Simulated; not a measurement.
**Run report: TlPd3, single-point calculation**

TlPd3 (4 atoms in the cell), computed with DFT r2SCAN, scalar-relativistic, plane waves, PAW, no spin polarisation.

The structure derives from an entry of the Crystallography Open Database.

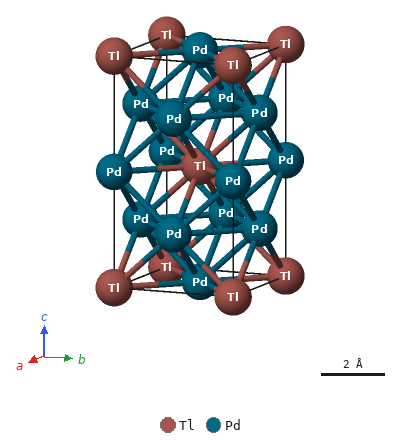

Fig. 1: The structure as given in the input (ball-and-stick view of the cell 2 times as large as that of the calculation, set on its symmetry axes, seen slightly off an axis). An atom can appear more than once, as a periodic image. Near neighbours in the periodic cell (some may lie outside the picture): Tl has 12 Pd at 2.79 to 2.93 Å; Pd has 8 Pd at 2.79 to 2.93 Å and 4 Tl at 2.79 to 2.93 Å.

**The input**
```yaml
crystal:
  lattice:
    - [-2.0730005252, 2.0730005252, 3.7485009497]
    - [2.0730005252, -2.0730005252, 3.7485009497]
    - [2.0730005252, 2.0730005252, -3.7485009497]
  atoms:
    - { symbol: Tl, position: [0.0, 0.0, 0.0] }
    - { symbol: Pd, position: [0.75, 0.25, 0.5] }
    - { symbol: Pd, position: [0.25, 0.75, 0.5] }
    - { symbol: Pd, position: [0.5, 0.5, 0.0] }
basis:
  ecutwfc: 500
  ecutrho_ratio: 4
kpoints:
  mp_grid: { grid: [12, 12, 12] }
hamiltonian:
  xc: r2scan
scf:
  occupations: { method: gaussian, width: 0.05 }
output:
  forces: true
  stress: true
  eigenvalues: true
```

Launched with:
```bash
dft run input.yaml --threads 4 --pin off --max-ram 9216MiB --backend cpu --events-out ev --progress --plain --runs-dir out
```

**The program's output**
```
Engine: dft, aarch64-unknown-linux-gnu
Pseudopotentials: kind: paw
Pseudopotential: Tl, paw, valence charge 13, recommended cutoff 500 eV (meta_gga), Tl.paw
Pseudopotential: Pd, paw, valence charge 18, recommended cutoff 500 eV (meta_gga), Pd.paw
Functional definition: r2SCAN
  parameter k0 = 0.174
  parameter k1 = 0.065
  parameter a1 = 4.9479
  exchange = r2scan_x(k0 = k0, k1 = k1, a1 = a1)
  correlation = r2scan_c
Crystal: 4 atoms, lattice volume = 64.434 Å³
Basis set: ecut = 500 eV, 1677 PW (Γ), exchange–correlation on 144×144×144 points (64 copies of the dense FFT grid, shifted against one another)
Bands: 41, of which v1, the nominal top of the filled ones, is band 34 counted from 1 (33 counted from 0)
Symmetry: 16 space group operations
Space group: I4/mmm (ITA 139), of the structure as read, at distance tolerance 4.0e-5 Å
k-points: 163 of 1728
Non-local potential: Tl, projectors of the file, l = 0: 2, l = 1: 2, l = 2: 2, l = 3: 1
Non-local potential: Pd, projectors of the file, l = 0: 2, l = 1: 2, l = 2: 2, l = 3: 1
PAW form: soft (Blöchl's): semilocal exchange-correlation on the pseudo side does not see the compensation charge
PAW frozen core: Tl, regenerated for the run's functional (the file was generated under x = pbe(κ = 0.804, μ = 0.2195149727645171), c = pbe(β = 0.06672455060314922))
PAW frozen core: Pd, regenerated for the run's functional (the file was generated under x = pbe(κ = 0.804, μ = 0.2195149727645171), c = pbe(β = 0.06672455060314922))
PAW one-centre angular grid: Tl, 590 points (default); XC on 160 Gauss nodes
PAW one-centre angular grid: Pd, 590 points (default); XC on 160 Gauss nodes
Initial density: superposition of atomic densities (neutral atoms: chi_scale 0, normalization atom), corrected by the library's trained network
Initial wavefunctions: pseudopotential atomic-orbital guess
Functional: x = r2scan, c = r2scan; τ floored in thin density (d = 2e-4 eV/Å³)
SCF iter   1: F=—  HF=-32416.790975 eV  |F-HF|=—  |Δ(HF+E_count)|=         —  Δρ=1.73e-2  dr2=1.52e-1  dr2_τ=4.10e-2  ethr=1.77e-3  ⟨swp⟩=6.1  Hψ=25973  notcnv=0  defer=9
preconditioner: auto → Kerker (q_TF=auto, 2.746 Å⁻¹)  [metal: Δε(μ)=0.012 eV  Ē_g=11.582 eV  σ=0.050 eV  W_gap=0.13  n_scr=22 (ndim 8)  ℏωp=30.3 eV  f_vac=0.000  D(μ)=1.22/eV (n_scr^D=10)]
SCF iter   2: F=—  HF=-32416.789450 eV  |F-HF|=—  |Δ(HF+E_count)|=   1.52e-3  Δρ=7.72e-3  dr2=1.69e-2  dr2_τ=2.96e-3  ethr=2.27e-4  ⟨swp⟩=2.5  Hψ=11522  notcnv=0  defer=384
SCF iter   3: F=—  HF=-32416.789983 eV  |F-HF|=—  |Δ(HF+E_count)|=   5.32e-4  Δρ=3.19e-3  dr2=5.80e-3  dr2_τ=3.35e-4  ethr=2.52e-5  ⟨swp⟩=2.0  Hψ=7300  notcnv=0  defer=384
SCF iter   4: F=—  HF=-32416.789404 eV  |F-HF|=—  |Δ(HF+E_count)|=   5.79e-4  Δρ=7.28e-4  dr2=3.28e-4  dr2_τ=1.46e-5  ethr=8.66e-6  ⟨swp⟩=2.5  Hψ=9696  notcnv=0  defer=384
SCF iter   5: F=—  HF=-32416.789631 eV  |F-HF|=—  |Δ(HF+E_count)|=   2.27e-4  Δρ=3.36e-4  dr2=6.47e-5  dr2_τ=5.99e-6  ethr=4.90e-7  ⟨swp⟩=2.0  Hψ=8996  notcnv=0  defer=384
SCF iter   6: F=—  HF=-32416.789654 eV  |F-HF|=—  |Δ(HF+E_count)|=   2.38e-5  Δρ=1.68e-4  dr2=1.71e-5  dr2_τ=1.40e-6  ethr=9.65e-8  ⟨swp⟩=2.0  Hψ=8947  notcnv=0  defer=384
SCF iter   7: F=—  HF=-32416.789665 eV  |F-HF|=—  |Δ(HF+E_count)|=   1.10e-5  Δρ=4.65e-5  dr2=1.11e-6  dr2_τ=4.57e-8  ethr=2.56e-8  ⟨swp⟩=2.0  Hψ=9162  notcnv=0  defer=384
SCF iter   8: F=-32416.789668 eV  HF=-32416.789668 eV  |F-HF|=1.08e-7  |Δ(HF+E_count)|=   2.33e-6  Δρ=1.13e-5  dr2=6.62e-8  dr2_τ=7.22e-9  ethr=1.49e-10  ⟨swp⟩=7.3  Hψ=30990  notcnv=0
SCF 1 converged in 8 iterations: F = -32416.789668 eV  dr2 = 6.62e-8
  greatest PAW one-centre occupation: 1.003 electrons in one spin orbital (limit 2), on the Pd atom at site 3 (counted from 0), in its partial waves of l = 0
```

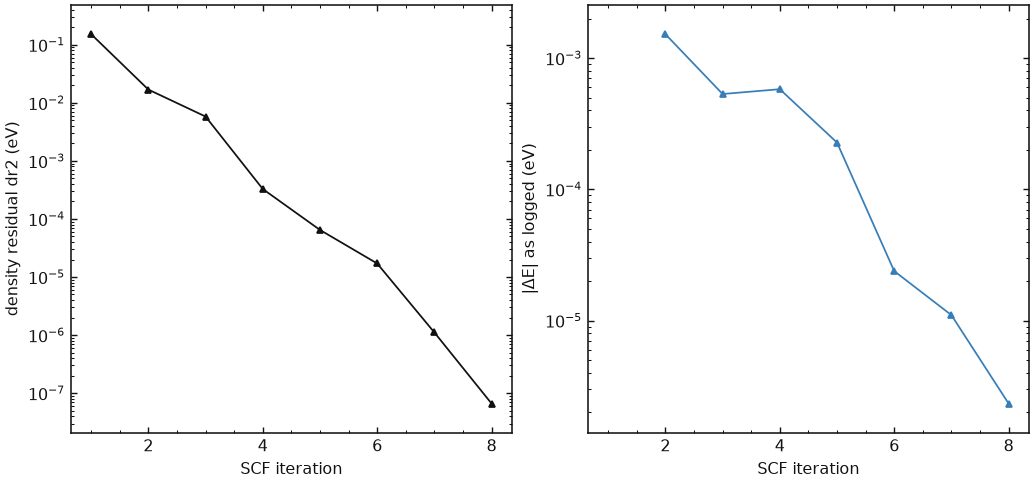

Fig. 2: Convergence of the self-consistent field: density residual dr2 and size of the energy change against the SCF iteration. The residual falls at every step.

```
SCF converged after 8 iterations
Free energy (F): -32416.789668 eV
Harris-Foulkes:  -32416.789668 eV  (|F-HF|=1.08e-7)
Internal energy: -32416.788364 eV  (E = F + TS)
E sigma→0 (E₀):  -32416.789016 eV
Entropy (-TS):   -0.001304 eV (-0.326 meV/atom)
Fermi energy:    18.425330 eV
--- Per-component energies (eV) ---
  E_band       = -420.181437
  E_kinetic    = 1892.544350
  E_local      = -6337.908671  (includes V_loc(G=0)·N_el)
  E_nonlocal   = 973.091988
  E_hartree    = 2589.727547
  E_xc         = -699.224455
  E_vxc        = -854.015610  (∫ρ·V_xc dr)
  E_paw        = -21516.952367  (= ΣΔE_a)
  E_vpaw       = -1336.474858  (= ΣTr[D̂ρ^β])
  E_aug_tail   = 0.000343  (compensation charges beyond the density's cutoff)
  E_vtau       = 63.119131  (kinetic-family band-sum trace: ∫τ·v_τ [+ j·A + Jᵃ·Aᵃ] dr)
  E_ewald      = -9317.750600
  E_core_change = -0.316499  (= ΣΔE_core)
  E_smearing   = -0.001304  (= −TS)
  E_closure    = -0.000000  (closes the sum)
  Σ components = -32416.789668   (vs F -32416.789668, Δ=0.00e0)
--- Forces (eV/Å), atoms counted from 1 ---
  atom   1  Tl    -0.00000000    -0.00000000    -0.00000000
  atom   2  Pd    -0.00000000    -0.00000000     0.00000000
  atom   3  Pd     0.00000000    -0.00000000    -0.00000000
  atom   4  Pd     0.00000000    -0.00000000     0.00000000
  max |Σ_I F_I| component: 1.21e-17 eV/Å
--- Stress (GPa, compression-positive) ---
        4.008595       0.000000      -0.000000
        0.000000       4.008595      -0.000000
       -0.000000       0.000000       4.136627
  P = ⅓ Tr σ = 4.0513 GPa (40.513 kbar)
--- Band table (eV; the first three rows and the last of 163) ---
  k-point 0: bands = ["-67.9289", "-67.9100", "-67.6987", "-32.9321", "-32.8869", "-32.8869", "-32.8816", "-32.8034", "-32.8034", "-32.6390", "-32.6390", "-32.5523", "6.3875", "6.4169", "6.4288", "6.4365", "6.4365", "8.7314", "13.9807", "14.1261", "14.3822", "14.4380", "14.4380", "15.2702", "15.2702", "15.6218", "16.8412", "16.8852", "17.2605", "17.4206", "17.5639", "17.5639", "18.0319", "21.1850", "22.3056", "24.4908", "24.4908", "25.9750", "25.9750", "26.9498", "27.3137"]
  k-point 1: bands = ["-67.9282", "-67.9106", "-67.6989", "-32.9309", "-32.8881", "-32.8862", "-32.8791", "-32.8091", "-32.8004", "-32.6415", "-32.6375", "-32.5523", "6.4023", "6.4282", "6.4292", "6.4393", "6.4407", "8.8654", "14.0638", "14.1030", "14.1974", "14.5160", "14.5829", "15.2463", "15.2785", "15.6221", "16.8149", "16.8826", "17.2403", "17.2469", "17.3168", "17.4202", "17.9898", "21.6778", "21.9059", "23.8248", "24.9515", "25.2269", "25.3445", "27.8336", "27.8562"]
  k-point 2: bands = ["-67.9262", "-67.9121", "-67.6993", "-32.9282", "-32.8974", "-32.8907", "-32.8580", "-32.8252", "-32.7932", "-32.6475", "-32.6337", "-32.5526", "6.4086", "6.4411", "6.4420", "6.4457", "6.4785", "9.2507", "13.6676", "14.2929", "14.3304", "14.7387", "14.7765", "15.1655", "15.3257", "15.6417", "16.6164", "16.6638", "16.8921", "17.0502", "17.1182", "17.1814", "17.9113", "21.4160", "22.5478", "22.7042", "23.5655", "24.5800", "25.9656", "27.1146", "28.8762"]
  k-point 162: bands = ["-67.9264", "-67.9102", "-67.7010", "-32.9141", "-32.9141", "-32.9042", "-32.8757", "-32.7806", "-32.7806", "-32.6340", "-32.6340", "-32.5881", "6.2684", "6.3873", "6.3873", "6.4167", "6.4821", "10.3169", "13.0389", "14.2872", "14.5249", "14.5249", "14.5365", "14.6257", "16.2505", "16.2505", "16.4422", "16.5162", "17.1760", "17.2781", "17.8048", "18.0260", "18.0584", "18.0584", "19.2737", "19.2737", "24.1968", "26.4283", "29.6581", "30.1055", "30.1055"]
```

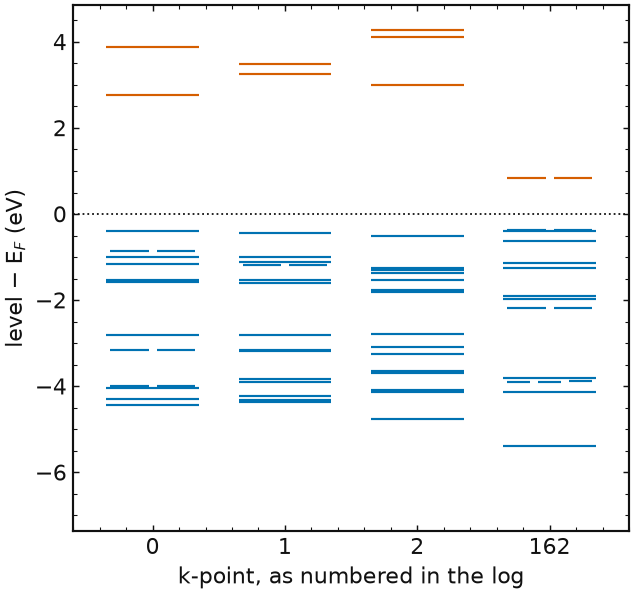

Fig. 3: Kohn–Sham levels near the Fermi level (dotted) at the few k-points that the log prints; levels within 0.02 eV of each other stand side by side. The system is metallic on the full mesh.

**Key numbers**

- outcome: converged
- space group (tolerance 0.01 Å): I4/mmm (139)
- electrons treated: 67
- free energy: −32416.7897 eV
- Fermi energy: 18.425 eV
- gap on the k-point mesh: none (metallic)
- pressure: 4.05 GPa
- largest force (length of the vector): under 0.001 eV/Å
- hardware: 4 threads of Arm Neoverse V1, 24 GiB of memory available, shared host
- wall time: 17 s (CPU time 66 s)
- peak memory: 0.83 GiB

Spin–orbit coupling is left out, which matters for Tl.
